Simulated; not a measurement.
Single-point calculation, with input and output: MnH₂O₂

System: MnH₂O₂ (P3m1, 5 atoms in the cell).
Method: DFT PBE+U, scalar-relativistic, plane waves, PAW, Ueff = 2 eV on Mn d, spin-polarised.

The structure derives from a Materials Project entry. Figures and captions count atoms from 1; the log counts them from 0 in places.

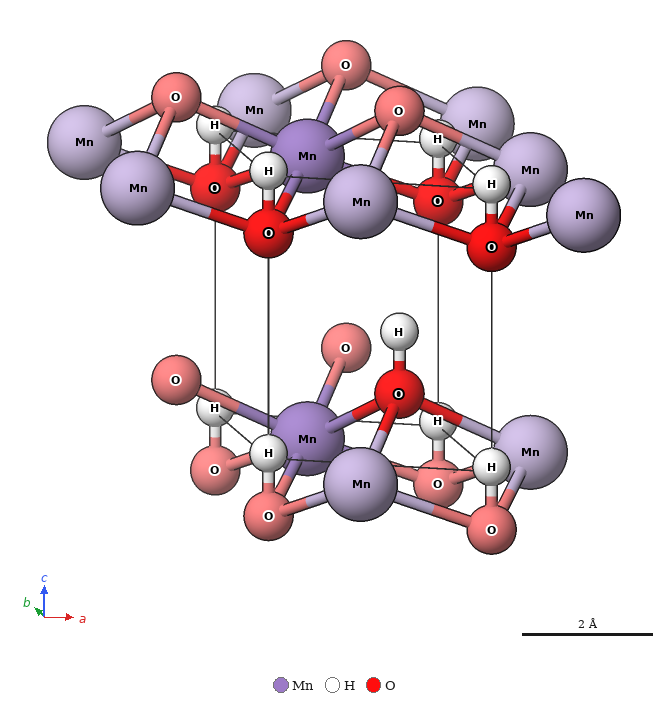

The structure (ball-and-stick view of the cell of the calculation, seen slightly off an axis; neighbours outside the cell are drawn fainter).

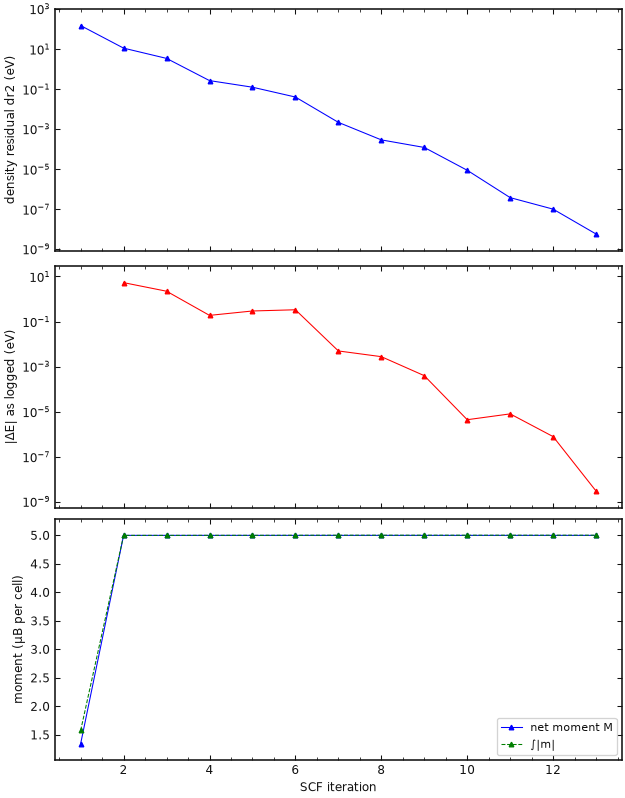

Convergence of the self-consistent field: density residual dr2, size of the energy change and magnetic moment against the SCF iteration. The residual falls at every step. The net moment goes from 1.3 to 5.0 μB per cell.

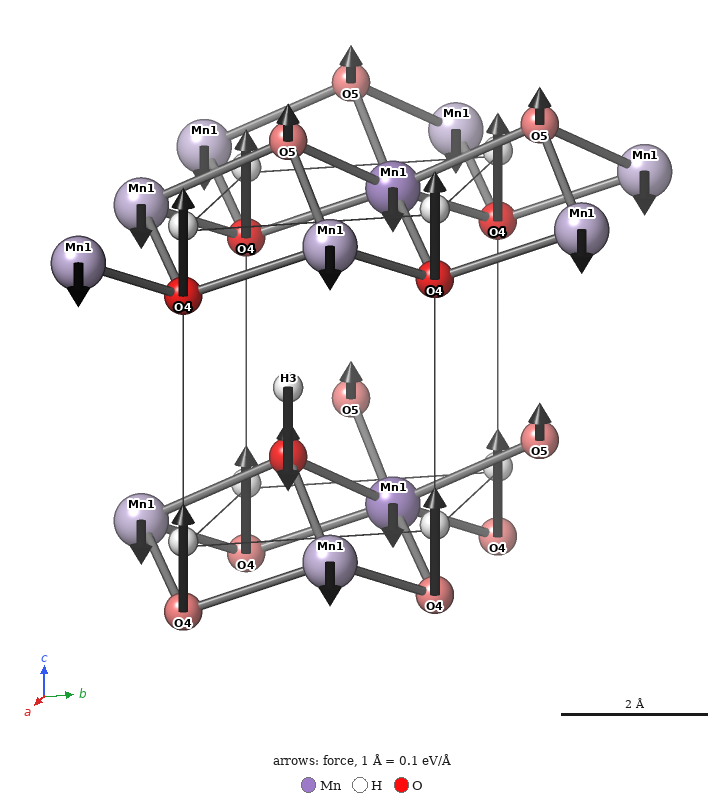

Forces on the atoms as black arrows (ball-and-stick view of the cell of the calculation, seen slightly off an axis; neighbours outside the cell are drawn fainter; atoms are numbered from 1 in the order of the input); the smallest are left out. The largest act on O4 (0.15 eV/Å); H3 (0.15 eV/Å); Mn1 (0.06 eV/Å); O5 (0.05 eV/Å). The geometry is not a stationary point of this energy.

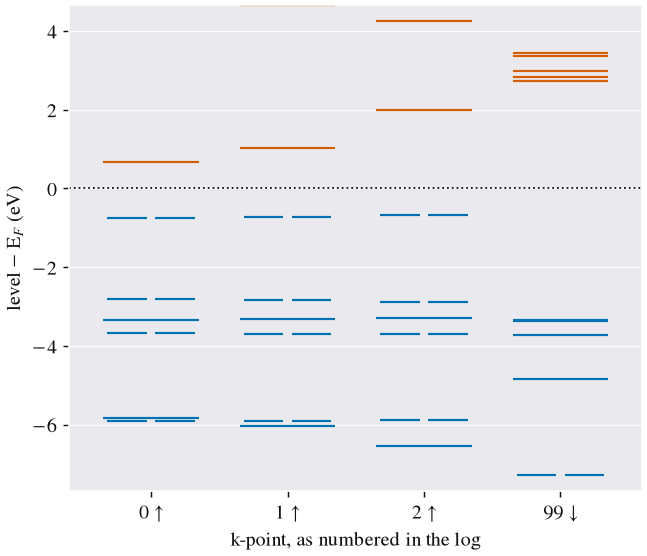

Kohn–Sham levels near the Fermi level (dotted) at the few k-points that the log prints; levels within 0.02 eV of each other stand side by side. Among these points the highest filled and lowest empty levels are 1.34 eV apart; the gap on the full mesh, 1.32 eV, has an edge at a point that isn't printed.

These pictures come from the run below.

## The input
```yaml
crystal:
  lattice:
    - [3.6067629179, 0.0, 0.0]
    - [-1.803381459, 3.1235483124, 0.0]
    - [0.0, 0.0, 4.467537]
  atoms:
    - { symbol: Mn, position: [0.3333333333, 0.6666666667, 0.977243], spin: 4.0 }
    - { symbol: H, position: [0.0, 0.0, 0.017037] }
    - { symbol: H, position: [0.6666666667, 0.3333333333, 0.425462] }
    - { symbol: O, position: [0.0, 0.0, 0.795794] }
    - { symbol: O, position: [0.6666666667, 0.3333333333, 0.206939] }
basis:
  ecutwfc: 420
kpoints:
  mp_grid: { grid: [12, 12, 6] }
hamiltonian:
  xc: pbe
  hubbard: { sites: [{ species: Mn, l: d, u_eff: 2.0 }] }
scf:
  occupations: { method: gaussian, width: 0.05 }
output:
  forces: true
  stress: true
  eigenvalues: true
  populations: true
magnetization:
  spin_polarized: true
```

Launched with:
```bash
dft run input.yaml --threads 1 --pin off --max-ram 2560MiB --backend cpu --events-out ev --progress --plain --runs-dir out
```

## What the program printed
```
Mn: projections on atomic orbitals take those of the free atom [Ne] 3s2 3p6 3d5 4s2, of charge +0.00 (hamiltonian.pseudopotentials.projection_atoms); the dataset's partial waves leave at most 9.0e-7 of an orbital's norm unspanned inside its sphere
H: projections on atomic orbitals take those of the free atom 1s1, of charge +0.00 (hamiltonian.pseudopotentials.projection_atoms); the dataset's partial waves leave at most 1.2e-11 of an orbital's norm unspanned inside its sphere
O: projections on atomic orbitals take those of the free atom [He] 2s2 2p4, of charge +0.00 (hamiltonian.pseudopotentials.projection_atoms); the dataset's partial waves leave at most 1.9e-8 of an orbital's norm unspanned inside its sphere
Engine: dft, aarch64-unknown-linux-gnu
Pseudopotentials: kind: paw
Pseudopotential: Mn, paw, valence charge 15, recommended cutoff 420 eV (normal), Mn.paw
Pseudopotential: H, paw, valence charge 1, recommended cutoff 420 eV (normal), H.paw
Pseudopotential: O, paw, valence charge 6, recommended cutoff 420 eV (normal), O.paw
Functional definition: PBE
  parameter kappa = 0.804
  parameter beta = 0.06672455060314922
  exchange = pbe_x(kappa = kappa, mu = beta*pi^2/3)
  correlation = pbe_c(beta = beta)
Crystal: 5 atoms, lattice volume = 50.331 Å³
Basis set: ecut = 420 eV, 987 PW (Γ), exchange–correlation on 50×50×60 points (8 copies of the dense FFT grid, shifted against one another)
Bands: 22, of which v1, the nominal top of the filled ones, is band 15 counted from 1 (14 counted from 0)
Symmetry: 6 space group operations
Space group: P3m1 (ITA 156), of the structure as read, at distance tolerance 3.7e-5 Å
Magnetic group: BNS 156.49 (UNI 1279), of the structure as read, at distance tolerance 3.7e-5 Å
k-points: 100 of 864 (time reversal used)
Non-local potential: Mn, projectors of the file, l = 0: 3, l = 1: 2, l = 2: 3, l = 3: 1
Non-local potential: H, projectors of the file, l = 0: 2, l = 1: 1
Non-local potential: O, projectors of the file, l = 0: 2, l = 1: 2, l = 2: 1
PAW form: soft (Blöchl's): semilocal exchange-correlation on the pseudo side does not see the compensation charge
PAW one-centre angular grid: Mn, 590 points (default); XC on 64 Gauss nodes
PAW one-centre angular grid: H, 110 points (default); XC on 64 Gauss nodes
PAW one-centre angular grid: O, 110 points (default); XC on 64 Gauss nodes
Initial density: superposition of atomic densities (chi_scale 0.1, normalization cell, long waves kept (reshape's long-wave potential 0.07 eV rms))
Starting moments: Σ|m| = 4 μB on 1 of 5 sites
Initial wavefunctions: pseudopotential atomic-orbital guess
Functional: x = pbe(κ = 0.804, μ = 0.2195149727645171), c = pbe(β = 0.06672455060314922)
SCF iter   1: F=—  HF=-5071.787903 eV  |F-HF|=—  |Δ(HF+E_count)|=         —  Δρ=3.79e-1 (↑1.58e-1 ↓3.79e-1)  dr2=1.49e2  dr2_m=7.29e0  M=1.346 μB ∫|m|=1.577 μB  β_m=0.30  ethr=3.10e-3  ⟨swp⟩=5.7  Hψ=19088  notcnv=0
preconditioner: auto → Kerker (q_TF=auto, 2.489 Å⁻¹)  [metal: Δε(μ)=0.004 eV  Ē_g=13.060 eV  σ=0.050 eV  W_gap=0.05  n_scr=20 (ndim 8)  ℏωp=24.0 eV  f_vac=0.016  D(μ)=4.18/eV (n_scr^D=52)]
spin=Collinear: Kerker preconditioning applied to the charge; magnetization (m = ρ↑ − ρ↓) channel mixes plain (no charge-response kernel on spin).
SCF iter   2: F=—  HF=-5066.474446 eV  |F-HF|=—  |Δ(HF+E_count)|=    5.31e0  Δρ=1.32e-1 (↑8.78e-2 ↓1.32e-1)  dr2=1.11e1  dr2_m=2.42e0  M=5.000 μB ∫|m|=5.000 μB  β_m=1.00  ethr=3.10e-3  ⟨swp⟩=4.0  Hψ=12677  notcnv=0  defer=383
preconditioner: auto → Resta (q_TF=auto, 2.489 Å⁻¹)  ε∞=3.9  [insulator: Δε(μ)=0.478 eV  Ē_g=14.168 eV  σ=0.050 eV  W_gap=1.00  n_scr=20 (ndim 8)  ℏωp=24.0 eV  f_vac=0.004  D(μ)=0.00/eV (n_scr^D=0)  ε∞_Penn≈3.9]
spin=Collinear: Resta preconditioning applied to the charge; magnetization (m = ρ↑ − ρ↓) channel mixes plain (no charge-response kernel on spin).
SCF iter   3: F=—  HF=-5064.261906 eV  |F-HF|=—  |Δ(HF+E_count)|=    2.21e0  Δρ=4.81e-2 (↑4.35e-2 ↓4.81e-2)  dr2=3.41e0  dr2_m=1.59e-2  M=5.000 μB ∫|m|=5.000 μB  β_m=1.00  ethr=3.10e-3  ⟨swp⟩=3.2  Hψ=10354  notcnv=0  defer=350
SCF iter   4: F=—  HF=-5064.074825 eV  |F-HF|=—  |Δ(HF+E_count)|=   1.87e-1  Δρ=1.83e-2 (↑1.83e-2 ↓1.74e-2)  dr2=2.65e-1  dr2_m=3.28e-2  M=5.000 μB ∫|m|=5.001 μB  β_m=0.30  ethr=3.10e-3  ⟨swp⟩=3.1  Hψ=10691  notcnv=0  defer=386
Mixer restart at iter 4: flushing history
spin-set hold released at iteration 4 (site moments contracting): the magnetisation degrees of freedom join the quasi-Newton model from the next iteration; the mixer history was flushed
SCF iter   5: F=—  HF=-5064.367404 eV  |F-HF|=—  |Δ(HF+E_count)|=   2.93e-1  Δρ=1.20e-2 (↑1.12e-2 ↓1.20e-2)  dr2=1.24e-1  dr2_m=1.72e-2  M=5.000 μB ∫|m|=5.001 μB  β_m=0.63  ethr=9.14e-4  ⟨swp⟩=2.2  Hψ=6617  notcnv=0  defer=378
SCF iter   6: F=—  HF=-5064.699356 eV  |F-HF|=—  |Δ(HF+E_count)|=   3.32e-1  Δρ=6.96e-3 (↑6.96e-3 ↓5.20e-3)  dr2=4.00e-2  dr2_m=3.56e-3  M=5.000 μB ∫|m|=5.002 μB  β_m=0.57  ethr=4.27e-4  ⟨swp⟩=2.8  Hψ=8138  notcnv=0  defer=378
SCF iter   7: F=—  HF=-5064.694428 eV  |F-HF|=—  |Δ(HF+E_count)|=   4.93e-3  Δρ=1.12e-3 (↑9.22e-4 ↓1.12e-3)  dr2=2.17e-3  dr2_m=1.10e-4  M=5.000 μB ∫|m|=5.003 μB  β_m=0.79  ethr=1.38e-4  ⟨swp⟩=2.8  Hψ=8807  notcnv=0  defer=378
SCF iter   8: F=—  HF=-5064.697178 eV  |F-HF|=—  |Δ(HF+E_count)|=   2.75e-3  Δρ=3.33e-4 (↑3.33e-4 ↓3.19e-4)  dr2=2.89e-4  dr2_m=1.28e-6  M=5.000 μB ∫|m|=5.003 μB  β_m=0.89  ethr=7.47e-6  ⟨swp⟩=2.0  Hψ=6944  notcnv=0  defer=378
SCF iter   9: F=—  HF=-5064.697572 eV  |F-HF|=—  |Δ(HF+E_count)|=   3.94e-4  Δρ=2.79e-4 (↑2.71e-4 ↓2.79e-4)  dr2=1.21e-4  dr2_m=6.89e-7  M=5.000 μB ∫|m|=5.003 μB  β_m=0.76  ethr=9.95e-7  ⟨swp⟩=2.1  Hψ=6513  notcnv=0  defer=378
SCF iter  10: F=—  HF=-5064.697568 eV  |F-HF|=—  |Δ(HF+E_count)|=   4.37e-6  Δρ=7.68e-5 (↑7.43e-5 ↓7.68e-5)  dr2=8.75e-6  dr2_m=3.95e-7  M=5.000 μB ∫|m|=5.003 μB  β_m=0.80  ethr=4.16e-7  ⟨swp⟩=2.0  Hψ=6078  notcnv=0  defer=378
SCF iter  11: F=—  HF=-5064.697576 eV  |F-HF|=—  |Δ(HF+E_count)|=   7.93e-6  Δρ=1.73e-5 (↑1.73e-5 ↓1.09e-5)  dr2=3.76e-7  dr2_m=1.98e-8  M=5.000 μB ∫|m|=5.003 μB  β_m=0.90  ethr=3.02e-8  ⟨swp⟩=2.0  Hψ=6053  notcnv=0  defer=378
SCF iter  12: F=—  HF=-5064.697577 eV  |F-HF|=—  |Δ(HF+E_count)|=   7.77e-7  Δρ=1.15e-5 (↑1.15e-5 ↓7.40e-6)  dr2=1.00e-7  dr2_m=6.27e-9  M=5.000 μB ∫|m|=5.003 μB  β_m=0.76  ethr=3.45e-10  ⟨swp⟩=10.8  Hψ=24141  notcnv=0
SCF iter  13: F=-5064.697577 eV  HF=-5064.697577 eV  |F-HF|=7.11e-9  |Δ(HF+E_count)|=   2.96e-9  Δρ=2.07e-6 (↑2.07e-6 ↓1.69e-6)  dr2=5.71e-9  dr2_m=1.53e-10  M=5.000 μB ∫|m|=5.003 μB  ethr=3.45e-10  ⟨swp⟩=5.0  Hψ=17193  notcnv=0
SCF 1 converged in 13 iterations: F = -5064.697577 eV  dr2 = 5.71e-9
  greatest PAW one-centre occupation: 1.004 electrons in one spin orbital (limit 2), on the Mn atom at site 0 (counted from 0), in its partial waves of l = 1
SCF converged after 13 iterations
Magnetization: 5.0000 μB (17.0000 up, 12.0000 down)
Absolute magnetization: 5.0026 μB (∫|ρ↑−ρ↓|, with the PAW one-centre terms)
Spin contamination: 0.0062 ħ² per cell (⟨S²⟩ above its minimum at these occupations)
Per-site moments (μB) at R_I (Å): [(4.138679200920852, 0.8621005646753154), (0.0002815154527223177, 0.40771965650253755), (0.0021627855945578157, 0.40270707998853755), (0.039960823786217944, 0.40771965650253755), (0.031131103870044217, 0.40270707998853755)]
Free energy (F): -5064.697577 eV
Harris-Foulkes:  -5064.697577 eV  (|F-HF|=7.11e-9)
Internal energy: -5064.697577 eV  (E = F + TS)
E sigma→0 (E₀):  -5064.697577 eV
Fermi energy:    5.793592 eV
--- Per-component energies (eV) ---
  E_band       = -432.163125
  E_kinetic    = 675.045709
  E_local      = -3641.385164  (includes V_loc(G=0)·N_el)
  E_nonlocal   = 354.968756
  E_hartree    = 1459.751046
  E_xc         = -274.863892
  E_vxc        = -351.040461  (∫ρ·V_xc dr)
  E_hubbard    = 0.256223  (on-site DFT+U / exact-exchange correction)
  E_vhub       = -4.718055  (the Hubbard potential's part of the band-sum identity)
  E_paw        = -1626.046846  (= ΣΔE_a)
  E_vpaw       = -384.538252  (= ΣTr[D̂ρ^β])
  E_aug_tail   = 0.002355  (compensation charges beyond the density's cutoff)
  E_ewald      = -2012.425763
  E_smearing   = -0.000000  (= −TS)
  E_closure    = 0.000000  (closes the sum)
  Σ components = -5064.697577   (vs F -5064.697577, Δ=0.00e0)
--- Forces (eV/Å), atoms counted from 1 ---
  atom   1  Mn     0.00000000    -0.00000000    -0.06268692
  atom   2  H      0.00000000     0.00000000     0.00353214
  atom   3  H     -0.00000000     0.00000000    -0.14708366
  atom   4  O      0.00000000    -0.00000000     0.15306111
  atom   5  O     -0.00000000     0.00000000     0.05320836
  max |Σ_I F_I| component: 3.10e-5 eV/Å
--- Stress (GPa, compression-positive) ---
       -0.036054      -0.000000      -0.000000
        0.000000      -0.036054       0.000000
       -0.000000       0.000000       0.130980
  P = ⅓ Tr σ = 0.0196 GPa (0.196 kbar)
--- Band table (eV; the first three rows and the last of 200) ---
  k-point 0 ↑: bands = ["-75.8190", "-44.6449", "-44.5399", "-44.5399", "-14.8420", "-13.4567", "-2.4734", "-0.1106", "-0.1106", "-0.0259", "2.1157", "2.1157", "2.4595", "2.9794", "2.9794", "5.0391", "5.0391", "6.4537", "10.4741", "15.1411", "16.3789", "16.3789"]
  k-point 1 ↑: bands = ["-75.8190", "-44.6450", "-44.5399", "-44.5399", "-14.8104", "-13.4961", "-2.3696", "-0.2519", "-0.1001", "-0.1001", "2.1069", "2.1069", "2.4722", "2.9574", "2.9574", "5.0631", "5.0631", "6.8303", "10.4523", "14.6250", "16.3768", "16.3768"]
  k-point 2 ↑: bands = ["-75.8190", "-44.6451", "-44.5399", "-44.5399", "-14.7412", "-13.5812", "-2.0857", "-0.7568", "-0.0792", "-0.0792", "2.0900", "2.0900", "2.4976", "2.9124", "2.9124", "5.1094", "5.1094", "7.7798", "10.0570", "14.0696", "16.3902", "16.3902"]
  k-point 99 ↓: bands = ["-70.7819", "-39.7183", "-39.6032", "-39.6004", "-14.1445", "-13.5776", "-1.4936", "-1.4804", "0.9430", "2.0592", "2.4375", "2.4585", "8.5242", "8.6231", "8.7767", "9.1608", "9.2400", "12.6225", "13.1823", "13.5201", "14.0900", "15.5247"]
Occupation matrices written to [file]
--- Löwdin populations: 5 sites ---
  site symbol       q [e]    m [muB]
     0     Mn     13.6653     4.7597
     1      H      0.6997     0.0004
     2      H      0.6204     0.0037
     3      O      6.8923     0.1200
     4      O      6.9132     0.0913
  spilling = 0.007206 (of n_electrons = 29.000000)
```

## File populations.tsv
```
# site	symbol	l	j	q_up	q_dn
# orbitals = lowdin
# n_electrons = 29.000000
# spilling = 0.007206
# projection_atom_Mn: [Ne] 3s2 3p6 3d5 4s2
# projection_atom_H: 1s1
# projection_atom_O: [He] 2s2 2p4
0	Mn	0_3S	-	0.999754	0.999780
0	Mn	0_4S	-	0.234558	0.181142
0	Mn	1_3P	-	2.998858	2.998334
0	Mn	2_3D	-	4.979344	0.273517
1	H	0_1S	-	0.350072	0.349662
2	H	0_1S	-	0.312034	0.308375
3	O	0_2S	-	0.897892	0.884903
3	O	1_2P	-	2.608276	2.501272
4	O	0_2S	-	0.878653	0.861773
4	O	1_2P	-	2.623614	2.549208
```

## Key numbers

| quantity | value |
| --- | --- |
| outcome | converged |
| space group (tolerance 0.01 Å) | P3m1 (156) |
| electrons treated | 29 |
| free energy | −5064.6976 eV |
| Fermi energy | 5.794 eV |
| gap on the k-point mesh | 1.32 eV |
| net moment of the cell | 5.00 μB |
| integrated absolute moment | 5.00 μB |
| pressure | 0.02 GPa |
| largest force (length of the vector) | 0.153 eV/Å |
| hardware | 1 thread of Arm Neoverse V2, 24 GiB of memory available, shared host |
| wall time | 37 s |
| peak memory | 0.54 GiB |

## Notes

The electronic state found may not be the lowest one.
